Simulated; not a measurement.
# Structure of PbF₂

PbF₂ (space group Pnma, No. 62), a = 6.417 Å, b = 3.885 Å and c = 7.683 Å. This is the relaxed structure, by r²SCAN.

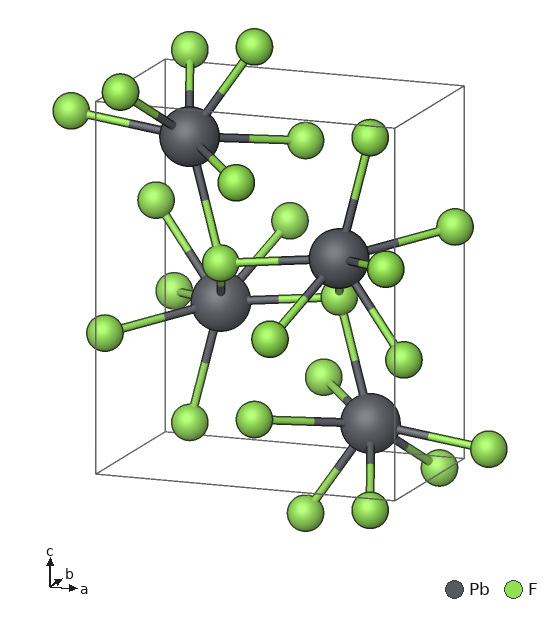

The frame is the conventional cell. Atoms beyond the cell are drawn where they complete the neighbours of those inside.

Around each Pb lie seven F, three at 2.41–2.45 Å and four at 2.56–2.64 Å. Taken together, the bonds run through the whole crystal in three dimensions.

With 4 formula units in a cell of 191.5 Å³ the density is 8.50 g/cm³.

The run (cell relaxation, r2SCAN, PbF2, 12 atoms, k-mesh 4×6×4, cutoff 500 eV) took 85 s on 8 threads of Arm Neoverse V1, shared host.
